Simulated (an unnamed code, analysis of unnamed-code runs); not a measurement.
# Charge state +1 of V_S (site 2) in SrAl2S4 (Cccm)

Wanted: the geometry of V_S (site 2) at charge +1 in SrAl2S4 (Cccm), and the states that it brings. We take a cell of 84 host atoms with 1 S taken out.

Main program and level: unnamed code; plane-wave PAW DFT, PBEsol; relaxation and single points of a defect supercell at fixed charge in a uniform background.

### 1. The starting structure

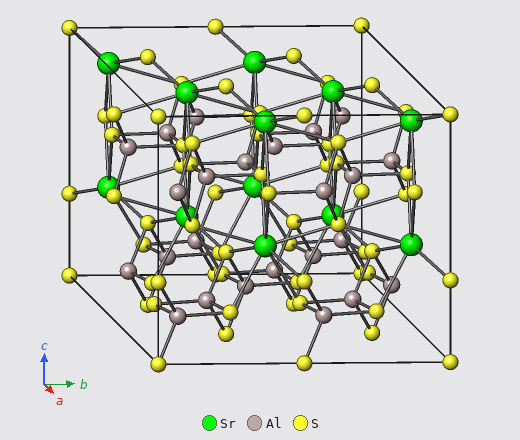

The starting structure, seen slightly off an axis (strontium green, aluminium light grey, sulfur yellow). Bonds to atoms that aren't drawn are left out. Some periodic images of atoms are drawn too.

The cell holds 83 atoms: 12 Sr, 24 Al and 47 S. Its edges and angles: a = 15.733 Å, b = 11.937 Å, c = 10.415 Å, α = 90.0°, β = 90.0°, γ = 78.5°. It derives from SrAl2S4 (space group Cccm). Nearest the centre at fractional (0.500, 0.250, 0.835): Al15 at 2.27 Å, Al21 at 2.27 Å, Sr10 at 3.11 Å, Sr9 at 3.11 Å, S69 at 3.44 Å, S75 at 3.45 Å, S77 at 3.45 Å, S46 at 3.75 Å. The cell carries charge +1.

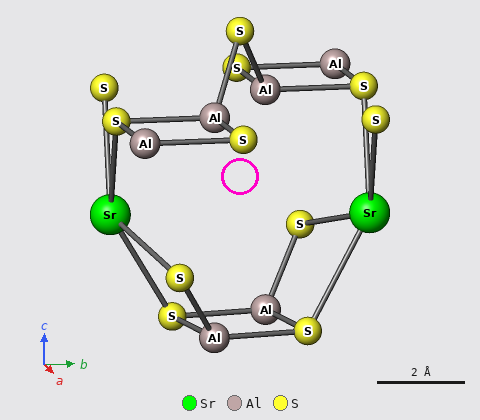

The atoms within 5 Å of the centre. A ring marks the centre wherever it is empty.

The host's dielectric constants go in as inputs: (5.15, 4.65, 4.64) for the electrons alone, (9.32, 8.46, 7.92) with the ions, from a response run on this crystal (DFPT, PBEsol) at that run's own cell.

The cell's shortest repeat is 10.4 Å.

The total moment is held at 1 μB.

### 2. Geometry, PBEsol

Random displacements of about 0.08 Å break the site symmetry at the start, so that the relaxation can reach a distorted minimum if there is one. Forces are taken at the zone centre alone. The cell holds 1 electron fewer than the neutral one, with a uniform background that keeps it neutral on the whole. The electron count is odd, so at least one spin is unpaired; this run locks the moment at 1 μB.

qp1_M1.relax_smeared/input.yaml

```yaml
crystal:
  lattice:
    - [11.83417126, 10.36681709, 0.0]
    - [-5.91708563, 10.36681709, 0.0]
    - [0.0, 0.0, 10.41477452]
  atoms:
    - { symbol: Sr, position: [0.16666667, 0.33333333, 0.25] }
    - { symbol: Sr, position: [0.16666667, 0.83333333, 0.25] }
    - { symbol: Sr, position: [0.5, 0.0, 0.25] }
    - { symbol: Sr, position: [0.5, 0.5, 0.25] }
    - { symbol: Sr, position: [0.83333333, 0.16666667, 0.25] }
    - { symbol: Sr, position: [0.83333333, 0.66666667, 0.25] }
    - { symbol: Sr, position: [0.16666667, 0.33333333, 0.75] }
    - { symbol: Sr, position: [0.16666667, 0.83333333, 0.75] }
    - { symbol: Sr, position: [0.5, 0.0, 0.75] }
    - { symbol: Sr, position: [0.5, 0.5, 0.75] }
    - { symbol: Sr, position: [0.83333333, 0.16666667, 0.75] }
    - { symbol: Sr, position: [0.83333333, 0.66666667, 0.75] }
    - { symbol: Al, position: [0.07987579, 0.15854729, 0.0] }
    - { symbol: Al, position: [0.07987579, 0.65854729, 0.0] }
    - { symbol: Al, position: [0.41320912, 0.32521395, 0.0] }
    - { symbol: Al, position: [0.41320912, 0.82521395, 0.0] }
    - { symbol: Al, position: [0.74654245, 0.49188062, 0.0] }
    - { symbol: Al, position: [0.74654245, 0.99188062, 0.0] }
    - { symbol: Al, position: [0.25345755, 0.00811938, 0.0] }
    - { symbol: Al, position: [0.25345755, 0.50811938, 0.0] }
    - { symbol: Al, position: [0.58679088, 0.17478605, 0.0] }
    - { symbol: Al, position: [0.58679088, 0.67478605, 0.0] }
    - { symbol: Al, position: [0.92012421, 0.34145271, 0.0] }
    - { symbol: Al, position: [0.92012421, 0.84145271, 0.0] }
    - { symbol: Al, position: [0.07907293, 0.15935015, 0.5] }
    - { symbol: Al, position: [0.07907293, 0.65935015, 0.5] }
    - { symbol: Al, position: [0.41240626, 0.32601681, 0.5] }
    - { symbol: Al, position: [0.41240626, 0.82601681, 0.5] }
    - { symbol: Al, position: [0.74573959, 0.49268348, 0.5] }
    - { symbol: Al, position: [0.74573959, 0.99268348, 0.5] }
    - { symbol: Al, position: [0.25426041, 0.00731652, 0.5] }
    - { symbol: Al, position: [0.25426041, 0.50731652, 0.5] }
    - { symbol: Al, position: [0.58759374, 0.17398319, 0.5] }
    - { symbol: Al, position: [0.58759374, 0.67398319, 0.5] }
    - { symbol: Al, position: [0.92092707, 0.34064985, 0.5] }
    - { symbol: Al, position: [0.92092707, 0.84064985, 0.5] }
    - { symbol: S, position: [0.06071144, 0.35399188, 0.0] }
    - { symbol: S, position: [0.06071144, 0.85399188, 0.0] }
    - { symbol: S, position: [0.39404478, 0.02065854, 0.0] }
    - { symbol: S, position: [0.39404478, 0.52065854, 0.0] }
    - { symbol: S, position: [0.72737811, 0.18732521, 0.0] }
    - { symbol: S, position: [0.72737811, 0.68732521, 0.0] }
    - { symbol: S, position: [0.27262189, 0.31267479, 0.0] }
    - { symbol: S, position: [0.27262189, 0.81267479, 0.0] }
    - { symbol: S, position: [0.60595522, 0.47934146, 0.0] }
    - { symbol: S, position: [0.60595522, 0.97934146, 0.0] }
    - { symbol: S, position: [0.93928856, 0.14600812, 0.0] }
    - { symbol: S, position: [0.93928856, 0.64600812, 0.0] }
    - { symbol: S, position: [0.21575744, 0.19894588, 0.5] }
    - { symbol: S, position: [0.21575744, 0.69894588, 0.5] }
    - { symbol: S, position: [0.54909077, 0.36561255, 0.5] }
    - { symbol: S, position: [0.54909077, 0.86561255, 0.5] }
    - { symbol: S, position: [0.8824241, 0.03227922, 0.5] }
    - { symbol: S, position: [0.8824241, 0.53227922, 0.5] }
    - { symbol: S, position: [0.1175759, 0.46772078, 0.5] }
    - { symbol: S, position: [0.1175759, 0.96772078, 0.5] }
    - { symbol: S, position: [0.45090923, 0.13438745, 0.5] }
    - { symbol: S, position: [0.45090923, 0.63438745, 0.5] }
    - { symbol: S, position: [0.78424256, 0.30105412, 0.5] }
    - { symbol: S, position: [0.78424256, 0.80105412, 0.5] }
    - { symbol: S, position: [0.0, 0.25, 0.33486192] }
    - { symbol: S, position: [0.0, 0.75, 0.33486192] }
    - { symbol: S, position: [0.33333333, 0.41666667, 0.33486192] }
    - { symbol: S, position: [0.33333333, 0.91666667, 0.33486192] }
    - { symbol: S, position: [0.66666667, 0.08333333, 0.33486192] }
    - { symbol: S, position: [0.66666667, 0.58333333, 0.33486192] }
    - { symbol: S, position: [0.16666667, 0.08333333, 0.16513808] }
    - { symbol: S, position: [0.16666667, 0.58333333, 0.16513808] }
    - { symbol: S, position: [0.5, 0.25, 0.16513808] }
    - { symbol: S, position: [0.5, 0.75, 0.16513808] }
    - { symbol: S, position: [0.83333333, 0.41666667, 0.16513808] }
    - { symbol: S, position: [0.83333333, 0.91666667, 0.16513808] }
    - { symbol: S, position: [0.0, 0.25, 0.66513808] }
    - { symbol: S, position: [0.0, 0.75, 0.66513808] }
    - { symbol: S, position: [0.33333333, 0.41666667, 0.66513808] }
    - { symbol: S, position: [0.33333333, 0.91666667, 0.66513808] }
    - { symbol: S, position: [0.66666667, 0.08333333, 0.66513808] }
    - { symbol: S, position: [0.66666667, 0.58333333, 0.66513808] }
    - { symbol: S, position: [0.16666667, 0.08333333, 0.83486192] }
    - { symbol: S, position: [0.16666667, 0.58333333, 0.83486192] }
    - { symbol: S, position: [0.5, 0.25, 0.83486192] }
    - { symbol: S, position: [0.5, 0.75, 0.83486192] }
    - { symbol: S, position: [0.83333333, 0.41666667, 0.83486192] }
    - { symbol: S, position: [0.83333333, 0.91666667, 0.83486192] }
  supercell: [1, 1, 1]
  defects: [{ vacancy: 80 }]
total_charge: 1
basis:
  ecutwfc: 420
  xc_grid: 2
hamiltonian:
  xc: pbesol
kpoints:
  mp_grid: { grid: [1, 1, 1] }
magnetization:
  spin_polarized: true
  initial_magnetization: 1
  spin_locking: { lock_magnetization: hard }
scf:
  occupations: { method: fermi_dirac, width: 0.01 }
  max_iter: 60
output:
  forces: true
  charged_corrections: { epsilon: [5.15, 4.65, 4.64], static_epsilon: [9.32, 8.46, 7.92] }
relax:
  f_tol: 0.01
  max_steps: 80
  random_displacement: { amplitude: 0.08, seed: 7 }
checkpoint:
  write: "../qp1_M1.relax_smeared.run"
  compress: false
  write_wavefunctions: true
  write_every: 100000
```

Started as:

```
dft run input.yaml --threads 4 --pin off --max-ram 7536MiB --backend cpu --events-out ev --progress --plain --runs-dir out
```

Numbers of over 12 decimals in the logs are rounded to 6 here.

What it wrote:

```text
[... repeated set-up lines and file paths are left out, and long positions are rounded to six places ...]
Engine: dft, x86_64-unknown-linux-gnu
Pseudopotentials: kind: paw
Pseudopotential: Sr, paw, valence charge 10, recommended cutoff 420 eV (normal), Sr.paw
Pseudopotential: Al, paw, valence charge 3, recommended cutoff 420 eV (normal), Al.paw
Pseudopotential: S, paw, valence charge 6, recommended cutoff 420 eV (normal), S.paw
Functional definition: PBEsol
  exchange = pbesol_x
  correlation = pbesol_c
Crystal: 83 atoms, lattice volume = 1916.569 Å³
Basis set: ecut = 420 eV, 37457 PW (Γ), exchange–correlation on 216×160×144 points (8 copies of the dense FFT grid, shifted against one another)
Bands: 320, of which v1, the nominal top of the filled ones, is band 237 counted from 1 (236 counted from 0)
Symmetry: 1 space group operations
k-points: 1
Non-local potential: Sr, projectors of the file, l = 0: 3, l = 1: 2, l = 2: 2
Non-local potential: Al, projectors of the file, l = 0: 2, l = 1: 2, l = 2: 1
Non-local potential: S, projectors of the file, l = 0: 2, l = 1: 2, l = 2: 2
PAW form: soft (Blöchl's): semilocal exchange-correlation on the pseudo side does not see the compensation charge
PAW frozen core: Sr, regenerated for the run's functional, and the local potential with it (the file was generated under x = pbe(κ = 0.804, μ = 0.219515), c = pbe(β = 0.066725))
PAW frozen core: Al, regenerated for the run's functional, and the local potential with it (the file was generated under x = pbe(κ = 0.804, μ = 0.219515), c = pbe(β = 0.066725))
PAW frozen core: S, regenerated for the run's functional, and the local potential with it (the file was generated under x = pbe(κ = 0.804, μ = 0.219515), c = pbe(β = 0.066725))
PAW one-centre angular grid: Sr, 110 points (default); XC on 64 Gauss nodes
PAW one-centre angular grid: Al, 110 points (default); XC on 64 Gauss nodes
PAW one-centre angular grid: S, 110 points (default); XC on 64 Gauss nodes
Initial density: superposition of atomic densities (chi_scale 0.1, normalization cell, long waves kept (reshape's long-wave potential 0.16 eV rms))
Starting moments: Σ|m| = 1 μB on 83 of 83 sites
Initial wavefunctions: pseudopotential atomic-orbital guess
Functional: x = pbesol(κ = 0.804, μ = 0.123457), c = pbesol(β = 0.046)
SCF iter   1: F=—  HF=-96225.993990 eV  |F-HF|=—  |Δ(HF+E_count)|=         —  Δρ=1.90e-2 (↑1.86e-2 ↓1.90e-2)  dr2=4.66e1  dr2_m=4.34e-2  M=1.000 μB ∫|m|=1.020 μB  β_m=0.30  ethr=3.10e-3  ⟨swp⟩=9.0  Hψ=3684  notcnv=0  defer=39
preconditioner: auto → Resta (q_TF=auto, 2.161 Å⁻¹)  ε∞=4.2  [insulator: Δε(μ)=1.083 eV  Ē_g=9.163 eV  σ=0.010 eV  W_gap=1.00  n_scr=328 (ndim 8)  ℏωp=16.5 eV  f_vac=0.000  D(μ)=0.00/eV (n_scr^D=0)  ε∞_Penn≈4.2]
spin=Collinear: Resta preconditioning applied to the charge; magnetization (m = ρ↑ − ρ↓) channel mixes plain (no charge-response kernel on spin).
SCF iter   2: F=—  HF=-96217.226879 eV  |F-HF|=—  |Δ(HF+E_count)|=    8.77e0  Δρ=1.36e-2 (↑1.33e-2 ↓1.36e-2)  dr2=2.42e1  dr2_m=2.50e-2  M=1.000 μB ∫|m|=1.023 μB  β_m=0.65  ethr=3.10e-3  ⟨swp⟩=4.0  Hψ=1196  notcnv=0  defer=156
SCF iter   3: F=—  HF=-96208.182398 eV  |F-HF|=—  |Δ(HF+E_count)|=    9.04e0  Δρ=2.27e-3 (↑2.27e-3 ↓2.27e-3)  dr2=4.61e-1  dr2_m=2.38e-4  M=1.000 μB ∫|m|=1.048 μB  β_m=0.82  ethr=3.10e-3  ⟨swp⟩=4.0  Hψ=987  notcnv=0  defer=156
SCF iter   4: F=—  HF=-96208.243192 eV  |F-HF|=—  |Δ(HF+E_count)|=   6.08e-2  Δρ=4.69e-4 (↑4.69e-4 ↓4.57e-4)  dr2=3.24e-2  dr2_m=1.64e-5  M=1.000 μB ∫|m|=1.056 μB  β_m=0.89  ethr=9.75e-5  ⟨swp⟩=3.5  Hψ=1007  notcnv=0  defer=156
SCF iter   5: F=—  HF=-96208.267470 eV  |F-HF|=—  |Δ(HF+E_count)|=   2.43e-2  Δρ=1.66e-4 (↑1.64e-4 ↓1.66e-4)  dr2=5.54e-3  dr2_m=1.91e-6  M=1.000 μB ∫|m|=1.053 μB  β_m=0.94  ethr=6.84e-6  ⟨swp⟩=4.0  Hψ=960  notcnv=0  defer=156
SCF iter   6: F=—  HF=-96208.276692 eV  |F-HF|=—  |Δ(HF+E_count)|=   9.22e-3  Δρ=6.70e-5 (↑6.65e-5 ↓6.70e-5)  dr2=9.60e-4  dr2_m=2.62e-7  M=1.000 μB ∫|m|=1.053 μB  β_m=0.97  ethr=1.17e-6  ⟨swp⟩=4.0  Hψ=839  notcnv=0  defer=156
SCF iter   7: F=—  HF=-96208.279657 eV  |F-HF|=—  |Δ(HF+E_count)|=   2.96e-3  Δρ=2.33e-5 (↑2.33e-5 ↓2.32e-5)  dr2=8.81e-5  dr2_m=6.60e-8  M=1.000 μB ∫|m|=1.053 μB  β_m=0.99  ethr=2.03e-7  ⟨swp⟩=3.0  Hψ=1106  notcnv=0  defer=156
SCF iter   8: F=—  HF=-96208.279833 eV  |F-HF|=—  |Δ(HF+E_count)|=   1.77e-4  Δρ=7.92e-6 (↑7.74e-6 ↓7.92e-6)  dr2=9.85e-6  dr2_m=3.97e-9  M=1.000 μB ∫|m|=1.053 μB  β_m=0.98  ethr=1.86e-8  ⟨swp⟩=2.0  Hψ=937  notcnv=0  defer=156
SCF iter   9: F=-96208.279845 eV  HF=-96208.279844 eV  |F-HF|=2.27e-7  |Δ(HF+E_count)|=   1.14e-5  Δρ=2.42e-6 (↑2.37e-6 ↓2.42e-6)  dr2=7.34e-7  dr2_m=4.78e-10  M=1.000 μB ∫|m|=1.053 μB  ethr=5.29e-10  ⟨swp⟩=4.0  Hψ=2041  notcnv=0
SCF 1 converged in 9 iterations: F = -96208.279845 eV  dr2 = 7.34e-7
  greatest PAW one-centre occupation: 0.986 electrons in one spin orbital (limit 2), on the Sr atom at site 8 (counted from 0), in its partial waves of l = 0
relax step   1: F+E_penalty+E_count = -96208.27984470 eV  Δ(F+E_penalty+E_count) = +0.000e0 eV  max|allowed force component| = 2.258e0 eV/Å  Δτ_max = 0.0000 Å  (9 SCF iters, dr2 threshold 2.50e-6 eV, accepted)
[... the SCF cycles and remarks between the steps are left out from here to the last step ...]
relax step   2: F+E_penalty+E_count = -96210.36198132 eV  Δ(F+E_penalty+E_count) = -2.082e0 eV  max|allowed force component| = 1.055e0 eV/Å  Δτ_max = 0.1949 Å  (6 SCF iters, dr2 threshold 1.00e-4 eV, accepted)
relax step   3: F+E_penalty+E_count = -96210.78061898 eV  Δ(F+E_penalty+E_count) = -4.186e-1 eV  max|allowed force component| = 1.563e-1 eV/Å  Δτ_max = 0.1927 Å  (6 SCF iters, dr2 threshold 6.96e-5 eV, accepted)
relax step   4: F+E_penalty+E_count = -96210.80512510 eV  Δ(F+E_penalty+E_count) = -2.451e-2 eV  max|allowed force component| = 7.289e-2 eV/Å  Δτ_max = 0.0775 Å  (6 SCF iters, dr2 threshold 1.53e-6 eV, accepted)
relax step   5: F+E_penalty+E_count = -96210.81038179 eV  Δ(F+E_penalty+E_count) = -5.257e-3 eV  max|allowed force component| = 1.537e-2 eV/Å  Δτ_max = 0.0199 Å  (6 SCF iters, dr2 threshold 3.32e-7 eV, accepted)
SCF iter   1: F=—  HF=-96210.809761 eV  |F-HF|=—  |Δ(HF+E_count)|=         —  Δρ=9.86e-5 (↑9.59e-5 ↓9.86e-5)  dr2=7.87e-4  dr2_m=3.13e-6  M=1.000 μB ∫|m|=1.047 μB  β_m=0.30  ethr=1.68e-6  ⟨swp⟩=6.5  Hψ=1568  notcnv=0  defer=157
SCF iter   2: F=—  HF=-96210.809722 eV  |F-HF|=—  |Δ(HF+E_count)|=   3.89e-5  Δρ=7.12e-5 (↑6.91e-5 ↓7.12e-5)  dr2=3.92e-4  dr2_m=1.79e-6  M=1.000 μB ∫|m|=1.047 μB  β_m=0.65  ethr=1.66e-7  ⟨swp⟩=1.0  Hψ=736  notcnv=0  defer=157
SCF iter   3: F=—  HF=-96210.809653 eV  |F-HF|=—  |Δ(HF+E_count)|=   6.88e-5  Δρ=1.10e-5 (↑1.07e-5 ↓1.10e-5)  dr2=7.02e-6  dr2_m=7.97e-8  M=1.000 μB ∫|m|=1.047 μB  β_m=0.70  ethr=8.29e-8  ⟨swp⟩=2.0  Hψ=930  notcnv=0  defer=157
SCF iter   4: F=—  HF=-96210.810899 eV  |F-HF|=—  |Δ(HF+E_count)|=   1.25e-3  Δρ=3.21e-6 (↑3.10e-6 ↓3.21e-6)  dr2=7.00e-7  dr2_m=1.35e-8  M=1.000 μB ∫|m|=1.047 μB  β_m=0.78  ethr=1.48e-9  ⟨swp⟩=2.0  Hψ=952  notcnv=0  defer=157
iter 5 did not close the SCF: its close was put off for a magnetic moment that had not settled (scf_convergence_deferred on its scf_iter line)
SCF iter   5: F=-96210.810899 eV  HF=-96210.810899 eV  |F-HF|=1.62e-8  |Δ(HF+E_count)|=   3.51e-7  Δρ=8.15e-7 (↑7.90e-7 ↓8.15e-7)  dr2=6.92e-8  dr2_m=9.97e-10  M=1.000 μB ∫|m|=1.047 μB  β_m=0.87  ethr=2.11e-11  ⟨swp⟩=4.5  Hψ=2024  notcnv=0
SCF iter   6: F=-96210.810899 eV  HF=-96210.810899 eV  |F-HF|=1.25e-9  |Δ(HF+E_count)|=   3.46e-8  Δρ=3.02e-7 (↑3.02e-7 ↓2.89e-7)  dr2=1.37e-8  dr2_m=7.98e-11  M=1.000 μB ∫|m|=1.047 μB  ethr=1.46e-11  ⟨swp⟩=2.0  Hψ=1826  notcnv=0
SCF 6 converged in 6 iterations: F = -96210.810899 eV  dr2 = 1.37e-8
relax step   6: F+E_penalty+E_count = -96210.81089940 eV  Δ(F+E_penalty+E_count) = -5.176e-4 eV  max|allowed force component| = 4.145e-3 eV/Å  Δτ_max = 0.0084 Å  (6 SCF iters, accepted)
NSCF: frozen V_eff on 1 k-points
the band table was solved once a step of the walk had ended and its energy, with any forces and stress, was formed, with the checks that follow a solve (3012 applications of the Hamiltonian). They found nothing against the state; [...]
SCF converged after 6 iterations
Stability checked in part: among states of this total moment the steps that led to this state did not find it unstable. No probe was made; neither looks for a lower state of another moment (fixed_total_moment; see scf.lower_state_search)
Magnetization: 1.0000 μB (237.0000 up, 236.0000 down)
Absolute magnetization: 1.0497 μB (∫|ρ↑−ρ↓|, with the PAW one-centre terms)
Spin contamination: 0.0029 ħ² per cell (⟨S²⟩ above its minimum at these occupations)
Per-site moments (μB) at R_I (Å): [(0.000753963, 1.263426), (3.390213561677915e-5, 1.264446), (0.000660918, 1.244749), [... 80 left out ...]
Free energy (F): -96210.810899 eV
Harris-Foulkes:  -96210.810899 eV  (|F-HF|=1.25e-9)
Internal energy: -96210.810899 eV  (E = F + TS)
E sigma→0 (E₀):  -96210.810899 eV
Fermi energy:    5.536625 (↑ 6.302877, ↓ 5.177186) eV
--- Per-component energies (eV) ---
  E_band       = -1511.365529
  E_kinetic    = 8556.004246
  E_local      = -15675.611338  (includes V_loc(G=0)·N_el)
  E_nonlocal   = 4022.247933
  E_hartree    = 4590.827778
  E_xc         = -7545.289202
  E_vxc        = -6773.121283  (∫ρ·V_xc dr)
  E_paw        = -70106.115189  (= ΣΔE_a)
  E_vpaw       = -822.540116  (= ΣTr[D̂ρ^β])
  E_aug_tail   = -0.000001  (compensation charges beyond the density's cutoff)
  E_ewald      = -20057.858250
  E_core_change = 4.983123  (= ΣΔE_core)
  E_smearing   = -0.000000  (= −TS)
  E_closure    = 0.000000  (closes the sum)
  E_deformation_potential = 12.167434  (in the stress; not in F)
  Σ components = -96210.810899   (vs F -96210.810899, Δ=0.00e0)
--- Forces (eV/Å), atoms counted from 1 ---
  atom   1  Sr     0.00001350    -0.00123925    -0.00165689
  atom   2  Sr     0.00206565    -0.00015620     0.00158039
  [... 6 atoms left out ...]
  atom   9  Sr     0.00014671     0.00246340    -0.00297803
  atom  10  Sr    -0.00054856    -0.00142413    -0.00308227
  [... 4 atoms left out ...]
  atom  15  Al     0.00102814     0.00265082    -0.00230990
  [... 5 atoms left out ...]
  atom  21  Al    -0.00131458    -0.00185422    -0.00208819
  [... 5 atoms left out ...]
  atom  27  Al    -0.00168502     0.00126053    -0.00115521
  [... 12 atoms left out ...]
  atom  40  S     -0.00168311    -0.00237376     0.00089318
  [... 5 atoms left out ...]
  atom  46  S      0.00145678     0.00187233     0.00085619
  [... 22 atoms left out ...]
  atom  69  S     -0.00087510     0.00037896     0.00189404
  [... 5 atoms left out ...]
  atom  75  S      0.00093891     0.00122253    -0.00053763
  [... 1 atom left out ...]
  atom  77  S     -0.00095872    -0.00055729    -0.00073183
  [... 6 atoms left out ...]
  max |Σ_I F_I| component: 2.32e-5 eV/Å
--- Charged-cell corrections in eV (Makov–Payne, q = +1.000 e, ε = [9.320, 8.460, 7.920]) ---
  F (periodic)     = -96210.810899  (uncorrected; the corrections below are reported, never added to it)
  E_corr1          = +0.186957  (monopole, q²α_M/2ε̄L, of the cell on which ε is isotropic)
  F Makov-Payne    = -96210.623943  (F + E_corr1; no measured alignment; for a localised charge, not one spread in a band: unchecked)
  no potential alignment in this run, which stands beside a crystal: run the host's input off dft write-host-input, and read the two finished runs by dft place-levels (neither reads a slab, a wire or a sheet, whose cell leaves a vacuum)
--- Band table (eV) ---
  k-point 0 ↑: bands = ["-29.3343", "-29.3339", "-29.2241", "-29.2235", [... 312 left out ...] "10.6324", "10.6566", "10.6638", "10.6928"]
  k-point 0 ↓: bands = ["-29.3319", "-29.3314", "-29.2238", "-29.2232", [... 312 left out ...] "10.6594", "10.6632", "10.6773", "10.7042"]
--- Relaxed structure (6 steps of the walk, 6 accepted, 0 SCFs on fresh bases) ---
  F+E_penalty+E_count = -96210.81089940 eV   max|allowed force component| = 4.145e-3 eV/Å
  atoms:
    - { symbol: Sr, position: [0.165696, 0.333103, 0.250695] }
    - { symbol: Sr, position: [0.166269, 0.833265, 0.249319] }
    [... 6 atoms left out ...]
    - { symbol: Sr, position: [0.502662, -0.011618, 0.745988] }
    - { symbol: Sr, position: [0.497384, 0.510587, 0.745972] }
    [... 4 atoms left out ...]
    - { symbol: Al, position: [0.412703, 0.324490, 0.013955] }
    [... 5 atoms left out ...]
    - { symbol: Al, position: [0.587344, 0.174390, 0.013889] }
    [... 5 atoms left out ...]
    - { symbol: Al, position: [0.412564, 0.325657, 0.501300] }
    [... 12 atoms left out ...]
    - { symbol: S, position: [0.396710, 0.516486, -0.002508] }
    [... 5 atoms left out ...]
    - { symbol: S, position: [0.603380, 0.982391, -0.002520] }
    [... 22 atoms left out ...]
    - { symbol: S, position: [0.500055, 0.249443, 0.175656] }
    [... 5 atoms left out ...]
    - { symbol: S, position: [0.335342, 0.415084, 0.668085] }
    [... 1 atom left out ...]
    - { symbol: S, position: [0.664740, 0.083824, 0.668111] }
    [... 6 atoms left out ...]
```

The job ended after 64 s (4 threads of Intel Xeon 6975P-C (Granite Rapids), shared host; peak memory 3.5 GiB; 4.1 min of CPU time).

(Continued in part 2 of 2.)

[Logs are printed without paths, hosts, clocks, repeated set-up lines and the standing remarks that a program may print on its own settings, such as how far it seeks lower states.]

[Hosts, paths, dates, database ids (printed as entryN), source tags and the programs' standing remarks are cut or masked in the printed files.]

[A defect's name tells the site on which it was built; relaxed atoms can leave that site.]

[For some hosts the program warned that the k-mesh of the response run may be too coarse for force constants and the static dielectric constant; such warnings are not shown here.]
